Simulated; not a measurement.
**Si: energies, forces and stress near the listed structure**

A set of self-consistent runs on Si under moves of single atoms, further strains and shifts, distortions that keep the symmetry, other functionals, to map its energy surface near the listed cell.

Program: an electronic-structure code. Level of theory: DFT PBEsol, scalar-relativistic, plane waves, PAW. These are calculated values, not measurements.

1 further run of the same task is left out (it didn't finish).

## (1) The system as given

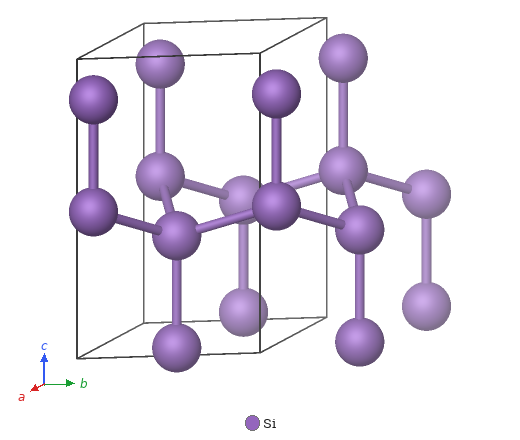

Start, viewed slightly off an axis; silicon purple. 2×2×1 cells are drawn.

As a file:

```
CELL_PARAMETERS angstrom
3.83132 0.00000 0.00000
-1.91566 3.31802 0.00000
0.00000 0.00000 6.33262
ATOMIC_POSITIONS crystal
Si 0.33333 0.66667 0.06301
Si 0.66667 0.33333 0.56301
Si 0.33333 0.66667 0.43699
Si 0.66667 0.33333 0.93699
```

The structure comes from the Materials Project (structure only).

## (2) Functional and cell changed: LDA

What differs from the listed cell: strain xx, yy, zz, yz, xz, xy = +3.4, +3.4, -5.6, +0.0, +0.0, +0.0 %; atoms moved by 0.25 Å root mean square, at most 0.25 Å.

Input file input.yaml:

```yaml
crystal:
  lattice:
    - [3.9618504464, 0.0, 0.0]
    - [-1.9809252232, 3.4310631326, 0.0]
    - [0.0, 0.0, 5.9784384517]
  atoms:
    - { symbol: Si, position: [0.33333333, 0.66666667, 0.0235313818] }
    - { symbol: Si, position: [0.66666667, 0.33333333, 0.5235313818] }
    - { symbol: Si, position: [0.33333333, 0.66666667, 0.4764686182] }
    - { symbol: Si, position: [0.66666667, 0.33333333, 0.9764686182] }
basis:
  ecutwfc: 420
kpoints:
  mp_grid: { grid: [12, 12, 6] }
hamiltonian:
  xc: lda
scf:
  occupations: { method: gaussian, width: 0.05 }
output:
  forces: true
  stress: true
  eigenvalues: true
```

Launch:

```sh
dft run input.yaml --threads 1 --pin off --max-ram 1331MiB --backend cpu --events-out ev --progress --plain --runs-dir out
```

Output, cut to the lines that bear on the results:

```text
Warning: RAYON_NUM_THREADS=1 ignored (pool sized by the plan → 1); use --threads N
[...]
Pseudopotentials: kind: paw
Pseudopotential: Si, paw, valence charge 4, recommended cutoff 420 eV (normal), Si.paw
Functional definition: SPW92
[...]
Crystal: 4 atoms, lattice volume = 81.267 Å³
Basis set: ecut = 420 eV, 1591 PW (Γ)
Bands: 12, of which v1, the nominal top of the filled ones, is band 8 counted from 1 (7 counted from 0)
Symmetry: 24 space group operations
Space group: P63/mmc (ITA 194), of the structure as read, at distance tolerance 4.3e-5 Å
k-points: 76 of 864
[...]
SCF iter   1: F=—  HF=-2433.285136 eV  |F-HF|=—  |Δ(HF+E_count)|=         —  Δρ=4.05e-3  dr2=9.64e-3  ethr=1.77e-3  ⟨swp⟩=6.4  Hψ=6676  notcnv=0
[...]
SCF iter   6: F=-2433.282714 eV  HF=-2433.282714 eV  |F-HF|=1.39e-10  |Δ(HF+E_count)|=  2.43e-10  Δρ=7.24e-7  dr2=3.46e-10  ethr=6.54e-11  ⟨swp⟩=1.5  Hψ=2909  notcnv=0
[...]
SCF converged after 6 iterations
Free energy (F): -2433.282714 eV
[...]
E sigma→0 (E₀):  -2433.282289 eV
Entropy (-TS):   -0.000849 eV (-0.212 meV/atom)
Fermi energy:    6.147768 eV
[...]
--- Forces (eV/Å), atoms counted from 1 ---
  atom   1  Si     0.00000000     0.00000000     1.67302120
  atom   2  Si    -0.00000000    -0.00000000     1.67302120
  atom   3  Si     0.00000000     0.00000000    -1.67302120
  atom   4  Si    -0.00000000    -0.00000000    -1.67302120
[...]
--- Stress (GPa, compression-positive) ---
       -1.951001      -0.000000       0.000000
        0.000000      -1.951001       0.000000
        0.000000       0.000000      -5.673672
  P = ⅓ Tr σ = -3.1919 GPa (-31.919 kbar)
--- Band table (eV; the first three rows and the last of 76) ---
  k-point 0: bands = ["-6.0391", "-3.7093", "0.2479", "3.8105", "3.8105", "5.2945", "5.2945", "5.3159", "7.8636", "7.8636", "8.2334", "8.6534"]
[...]
```

Wall time 9.2 s (1 thread of an x86-64 CPU, shared host); peak memory 0.36 GiB.

## (3) A change within the space group

What differs from the listed cell: strain xx, yy, zz, yz, xz, xy = -1.3, -1.3, +1.7, +0.0, +0.0, +0.0 %; atoms moved by 0.10 Å root mean square, at most 0.10 Å.

Input file input.yaml:

```yaml
crystal:
  lattice:
    - [3.7803609383, 0.0, 0.0]
    - [-1.8901804692, 3.2738886081, 0.0]
    - [0.0, 0.0, 6.4383767876]
  atoms:
    - { symbol: Si, position: [0.33333333, 0.66666667, 0.0788007473] }
    - { symbol: Si, position: [0.66666667, 0.33333333, 0.5788007473] }
    - { symbol: Si, position: [0.33333333, 0.66666667, 0.4211992527] }
    - { symbol: Si, position: [0.66666667, 0.33333333, 0.9211992527] }
basis:
  ecutwfc: 420
kpoints:
  mp_grid: { grid: [12, 12, 6] }
hamiltonian:
  xc: pbesol
scf:
  occupations: { method: gaussian, width: 0.05 }
output:
  forces: true
  stress: true
  eigenvalues: true
```

Launch:

```sh
dft run input.yaml --threads 1 --pin off --max-ram 1331MiB --backend cpu --events-out ev --progress --plain --runs-dir out
```

Output, cut to the lines that bear on the results:

```text
Warning: RAYON_NUM_THREADS=1 ignored (pool sized by the plan → 1); use --threads N
[...]
[... 2 set-up lines as earlier in the session ...]
Functional definition: PBEsol
[...]
Crystal: 4 atoms, lattice volume = 79.684 Å³
Basis set: ecut = 420 eV, 1569 PW (Γ), exchange–correlation on 54×54×90 points (8 copies of the dense FFT grid, shifted against one another)
Bands: 12, of which v1, the nominal top of the filled ones, is band 8 counted from 1 (7 counted from 0)
[... 2 set-up lines as earlier in the session ...]
k-points: 76 of 864
[...]
SCF iter   1: F=—  HF=-2485.430306 eV  |F-HF|=—  |Δ(HF+E_count)|=         —  Δρ=2.72e-3  dr2=7.00e-3  ethr=1.77e-3  ⟨swp⟩=6.2  Hψ=6587  notcnv=0
[...]
SCF iter   6: F=-2485.430061 eV  HF=-2485.430061 eV  |F-HF|=3.27e-11  |Δ(HF+E_count)|=   6.66e-9  Δρ=5.35e-7  dr2=2.67e-10  ethr=8.09e-11  ⟨swp⟩=2.1  Hψ=3242  notcnv=0
[...]
SCF converged after 6 iterations
Free energy (F): -2485.430061 eV
[...]
E sigma→0 (E₀):  -2485.429673 eV
Entropy (-TS):   -0.000775 eV (-0.194 meV/atom)
Fermi energy:    6.736600 eV
[...]
--- Forces (eV/Å), atoms counted from 1 ---
  atom   1  Si    -0.00000000    -0.00000000    -2.82130459
  atom   2  Si     0.00000000     0.00000000    -2.82130459
  atom   3  Si    -0.00000000    -0.00000000     2.82130459
  atom   4  Si     0.00000000     0.00000000     2.82130459
[...]
--- Stress (GPa, compression-positive) ---
       -2.210253      -0.000000       0.000000
       -0.000000      -2.210253       0.000000
        0.000000       0.000000       6.459968
  P = ⅓ Tr σ = 0.6798 GPa (6.798 kbar)
--- Band table (eV; the first three rows and the last of 76) ---
  k-point 0: bands = ["-5.8147", "-3.2505", "-1.6510", "5.0325", "5.3264", "5.3264", "7.1227", "7.1227", "8.0680", "8.3392", "8.3392", "8.7055"]
[...]
```

It took 9 s on 1 thread of an x86-64 CPU, shared host; peak memory 0.37 GiB.

## (4) A single atom displaced

The change: atom 4 (Si) moved by 0.38 Å.

Input file input.yaml:

```yaml
crystal:
  lattice:
    - [3.8313174605, 0.0, 0.0]
    - [-1.9156587303, 3.3180182508, 0.0]
    - [0.0, 0.0, 6.3326220002]
  atoms:
    - { symbol: Si, position: [0.33333333, 0.66666667, 0.0630095] }
    - { symbol: Si, position: [0.66666667, 0.33333333, 0.5630095] }
    - { symbol: Si, position: [0.33333333, 0.66666667, 0.4369905] }
    - { symbol: Si, position: [0.66666667, 0.33333333, 0.9962076773] }
basis:
  ecutwfc: 420
kpoints:
  mp_grid: { grid: [12, 12, 6] }
hamiltonian:
  xc: pbesol
scf:
  occupations: { method: gaussian, width: 0.05 }
output:
  forces: true
  stress: true
  eigenvalues: true
  populations: true
```

Launch:

```sh
dft run input.yaml --threads 1 --pin off --max-ram 1331MiB --backend cpu --events-out ev --progress --plain --runs-dir out
```

Output, cut to the lines that bear on the results:

```text
Warning: RAYON_NUM_THREADS=1 ignored (pool sized by the plan → 1); use --threads N
[...]
[... 3 set-up lines as earlier in the session ...]
[...]
Crystal: 4 atoms, lattice volume = 80.503 Å³
Basis set: ecut = 420 eV, 1581 PW (Γ), exchange–correlation on 54×54×90 points (8 copies of the dense FFT grid, shifted against one another)
Bands: 12, of which v1, the nominal top of the filled ones, is band 8 counted from 1 (7 counted from 0)
Symmetry: 6 space group operations
Space group: P3m1 (ITA 156), of the structure as read, at distance tolerance 4.3e-5 Å
k-points: 100 of 864 (time reversal used)
[...]
SCF iter   1: F=—  HF=-2485.251228 eV  |F-HF|=—  |Δ(HF+E_count)|=         —  Δρ=2.87e-3  dr2=1.15e-2  ethr=1.77e-3  ⟨swp⟩=6.4  Hψ=8954  notcnv=0
[...]
SCF converged after 6 iterations
Free energy (F): -2485.248892 eV
[...]
E sigma→0 (E₀):  -2485.248674 eV
Entropy (-TS):   -0.000437 eV (-0.109 meV/atom)
Fermi energy:    6.416952 eV
[...]
--- Forces (eV/Å), atoms counted from 1 ---
  atom   1  Si     0.00000000     0.00000000     1.08303982
  atom   2  Si     0.00000000    -0.00000000     1.19370246
  atom   3  Si     0.00000000     0.00000000     0.57672066
  atom   4  Si    -0.00000000    -0.00000000    -2.85347087
[...]
--- Stress (GPa, compression-positive) ---
        3.994200       0.000000       0.000000
        0.000000       3.994200       0.000000
        0.000000       0.000000      -3.859464
  P = ⅓ Tr σ = 1.3763 GPa (13.763 kbar)
--- Band table (eV; the first three rows and the last of 100) ---
  k-point 0: bands = ["-6.0728", "-3.7482", "-0.2658", "4.3411", "4.3411", "6.1513", "6.1513", "6.5786", "7.3382", "8.2761", "8.2761", "8.3473"]
[...]
--- Löwdin populations: 4 sites ---
  site symbol       q [e]
     0     Si      3.9292
     1     Si      3.9906
     2     Si      3.9817
     3     Si      3.9314
  spilling = 0.010441 (of n_electrons = 16.000000)
```

Wall time 29 s (1 thread of an x86-64 CPU, shared host); peak memory 0.41 GiB.

By site:

```tsv
atom	Löwdin electrons
Si1	3.93
Si2	3.99
Si3	3.98
Si4	3.93
```

The Löwdin counts miss 0.17 of the 16 electrons, which the atomic orbitals do not span, so they are no charges.

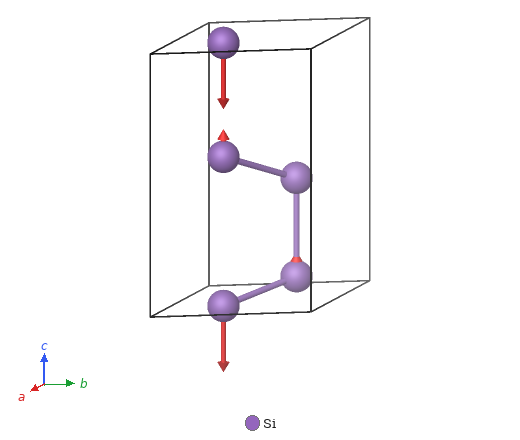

The distorted cell with the forces as red arrows; the longest stands for 2.85 eV/Å.

## (5) One atom moved

Against the listed cell: atom 1 (Si) moved by 0.38 Å.

Input file input.yaml:

```yaml
crystal:
  lattice:
    - [3.8313174605, 0.0, 0.0]
    - [-1.9156587303, 3.3180182508, 0.0]
    - [0.0, 0.0, 6.3326220002]
  atoms:
    - { symbol: Si, position: [0.33333333, 0.66666667, 0.1222266773] }
    - { symbol: Si, position: [0.66666667, 0.33333333, 0.5630095] }
    - { symbol: Si, position: [0.33333333, 0.66666667, 0.4369905] }
    - { symbol: Si, position: [0.66666667, 0.33333333, 0.9369905] }
basis:
  ecutwfc: 420
kpoints:
  mp_grid: { grid: [12, 12, 6] }
hamiltonian:
  xc: pbesol
scf:
  occupations: { method: gaussian, width: 0.05 }
output:
  forces: true
  stress: true
  eigenvalues: true
```

Launch:

```sh
dft run input.yaml --threads 1 --pin off --max-ram 1331MiB --backend cpu --events-out ev --progress --plain --runs-dir out
```

Output, cut to the lines that bear on the results:

```text
Warning: RAYON_NUM_THREADS=1 ignored (pool sized by the plan → 1); use --threads N
[...]
[... 3 set-up lines as earlier in the session ...]
[...]
Crystal: 4 atoms, lattice volume = 80.503 Å³
Basis set: ecut = 420 eV, 1581 PW (Γ), exchange–correlation on 54×54×90 points (8 copies of the dense FFT grid, shifted against one another)
Bands: 12, of which v1, the nominal top of the filled ones, is band 8 counted from 1 (7 counted from 0)
[... 2 set-up lines as earlier in the session ...]
k-points: 100 of 864 (time reversal used)
[...]
SCF iter   1: F=—  HF=-2484.532672 eV  |F-HF|=—  |Δ(HF+E_count)|=         —  Δρ=2.84e-3  dr2=1.27e-2  ethr=1.77e-3  ⟨swp⟩=6.3  Hψ=8889  notcnv=0
[...]
SCF iter   6: F=-2484.530608 eV  HF=-2484.530608 eV  |F-HF|=1.45e-8  |Δ(HF+E_count)|=   3.34e-7  Δρ=7.06e-6  dr2=5.76e-8  ethr=6.25e-10  ⟨swp⟩=4.2  Hψ=6831  notcnv=0
[...]
SCF converged after 6 iterations
Free energy (F): -2484.530608 eV
[...]
E sigma→0 (E₀):  -2484.529853 eV
Entropy (-TS):   -0.001509 eV (-0.377 meV/atom)
Fermi energy:    6.637284 eV
[...]
--- Forces (eV/Å), atoms counted from 1 ---
  atom   1  Si    -0.00000000    -0.00000000    -8.67701461
  atom   2  Si    -0.00000000    -0.00000000     0.53491786
  atom   3  Si     0.00000000     0.00000000     6.04435321
  atom   4  Si     0.00000000    -0.00000000     2.09771545
[...]
--- Stress (GPa, compression-positive) ---
       -3.729251       0.000000       0.000000
        0.000000      -3.729251       0.000000
        0.000000       0.000000      17.942357
  P = ⅓ Tr σ = 3.4946 GPa (34.946 kbar)
--- Band table (eV; the first three rows and the last of 100) ---
  k-point 0: bands = ["-6.1040", "-3.0504", "-1.6894", "4.6883", "4.6883", "5.0634", "7.1339", "7.1339", "7.4513", "7.9557", "7.9557", "8.9261"]
[...]
```

It took 22 s on 1 thread of an x86-64 CPU, shared host; peak memory 0.42 GiB.

## (6) A run with other settings

Edit input.yaml of step 5 so:

```diff
@@ -18,5 +18,6 @@
   occupations: { method: gaussian, width: 0.05 }
+  max_iter: 3
 output:
   forces: true
+  eigenvalues: true
   stress: true
-  eigenvalues: true
```

Launch:

```sh
dft run input.yaml --threads 1 --pin off --max-ram 1331MiB --backend cpu --events-out ev --progress --plain --runs-dir out
```

Output:

```text
Warning: RAYON_NUM_THREADS=1 ignored (pool sized by the plan → 1); use --threads N
Engine: dft, x86_64-unknown-linux-gnu
[... 3 set-up lines as earlier in the session ...]
  exchange = pbesol_x
  correlation = pbesol_c
Crystal: 4 atoms, lattice volume = 80.503 Å³
Basis set: ecut = 420 eV, 1581 PW (Γ), exchange–correlation on 54×54×90 points (8 copies of the dense FFT grid, shifted against one another)
Bands: 12, of which v1, the nominal top of the filled ones, is band 8 counted from 1 (7 counted from 0)
[... 2 set-up lines as earlier in the session ...]
k-points: 100 of 864 (time reversal used)
Non-local potential: Si, projectors of the file, l = 0: 2, l = 1: 2, l = 2: 2
PAW form: soft (Blöchl's): semilocal exchange-correlation on the pseudo side does not see the compensation charge
PAW frozen core: Si, regenerated for the run's functional, and the local potential with it (the file was generated under x = pbe(κ = 0.804, μ = 0.2195149727645171), c = pbe(β = 0.06672455060314922))
PAW one-centre angular grid: Si, 110 points (default); XC on 64 Gauss nodes
Initial density: superposition of atomic densities (neutral atoms: chi_scale 0, normalization atom), corrected by the library's trained network
Initial wavefunctions: pseudopotential atomic-orbital guess
Functional: x = pbesol(κ = 0.804, μ = 0.12345679012345678), c = pbesol(β = 0.046)
SCF iter   1: F=—  HF=-2484.533115 eV  |F-HF|=—  |Δ(HF+E_count)|=         —  Δρ=2.77e-3  dr2=1.18e-2  ethr=1.77e-3  ⟨swp⟩=4.2  Hψ=16207  notcnv=0
preconditioner: auto → Kerker (q_TF=auto, 2.084 Å⁻¹)  [metal: Δε(μ)=0.017 eV  Ē_g=7.664 eV  σ=0.050 eV  W_gap=0.19  n_scr=10 (ndim 8)  ℏωp=16.6 eV  f_vac=0.000  D(μ)=1.14/eV (n_scr^D=2)]
SCF iter   2: F=—  HF=-2484.531627 eV  |F-HF|=—  |Δ(HF+E_count)|=   1.49e-3  Δρ=1.68e-3  dr2=4.78e-3  ethr=7.40e-5  ⟨swp⟩=3.7  Hψ=7338  notcnv=0
SCF iter   3: F=—  HF=-2484.530621 eV  |F-HF|=—  |Δ(HF+E_count)|=   1.01e-3  Δρ=2.91e-4  dr2=1.84e-4  ethr=2.99e-5  ⟨swp⟩=4.0  Hψ=7611  notcnv=0
Error: did not converge after 3 iterations: dr2 = 1.84e-4 (threshold 1.00e-7), under the density mixer `msr1`, which `scf.mixing.algorithm: auto` chose by the deck's other keys (type `scf.mixing.algorithm: msr1` to keep it); raise `scf.max_iter`, which need not help a stalled SCF, or adjust the mixing (`scf.mixing`) or, under a smearing, its width (`scf.occupations.width`, in either direction: another width is another result); this SCF holds its density and magnetisation to the symmetry operations that it keeps, and cannot end on a state that breaks one of them: if the state sought breaks one, re-run with `crystal.symmetry.detect: false`, without `crystal.symmetry.time_reversal: true`, on a non-collinear deck whose state breaks time reversal, with `crystal.symmetry.time_reversal: false` beside it (there exact exchange or a DFT+U term alone can polarise the run; a magnetic state wants starting moments), where the deck allows it (that run may end on another state, and need not converge either); this run sums exchange and correlation on more points than the dense box has (`basis.xc_grid`), where a deck that converges on the dense box may not converge: try another level (where the key is left out runs that use forces, runs that use the stress, dielectric runs by a finite field, finite-displacement phonons, runs of phonons.displacement_patterns under a GGA or a meta-GGA, phonons by method: dfpt, dielectric runs by the response, runs on support functions, runs on PAW files under a meta-GGA or a hybrid on one, runs at kind: all_electron or under a hybrid on a GGA, runs under a text's formulas of a gradient, and runs on PAW files that evaluate rPW86 or Becke's exchange or LYP's correlation can take a finer level, which can go by the root key accuracy; a number is taken as typed), or, where it is served, `1`, the dense box, on which forces and the stress change with where the atoms sit on the grid; a lower level also moves a field's Born charges, by the response (dielectric, § Limitations, in the input reference) or by a finite field; under a meta-GGA, try another mixer (`scf.mixing.algorithm: anderson` or `broyden`); mind that the stability of the state on which such a run converges can go unchecked at the default of `scf.lower_state_search`; see `basis.xc_grid`, Limitations — the other mixer that `auto` picks from is left to try (`scf.mixing.algorithm: broyden`); it can need more iterations, either can converge an SCF that the other leaves open, and the two can end on different states; the input reference at `scf.mixing.algorithm` says more, and from which start to try it
```

It took 21 s on 1 thread of an x86-64 CPU, shared host; peak memory 0.39 GiB.

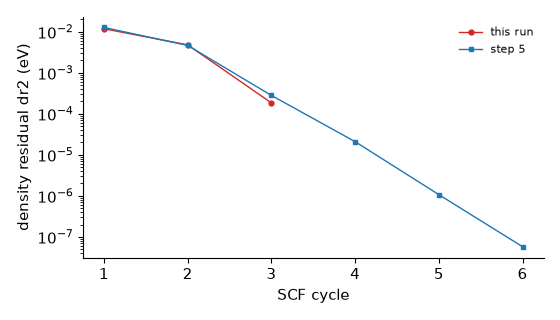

Convergence of the two runs.

## (7) Diagnosis

After 3 cycles the loop was ended unconverged. The density residual dr2 fell from 0.0118 to 1.8e-4 eV (threshold 1.0e-7) and was still falling. Its last energy is not a result.

Look at the input: scf.max_iter is 3. The run was allowed too few self-consistency cycles to reach its threshold.

What to do: delete scf.max_iter (the default then holds).

## (8) Forces of step 5

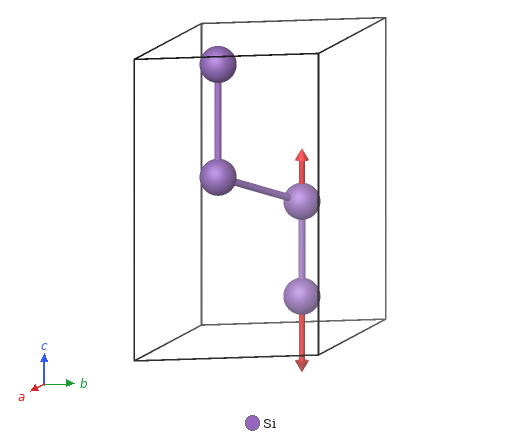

The distorted cell with the forces as red arrows; the longest stands for 8.68 eV/Å.

(Part 1 of 2 ends here.)
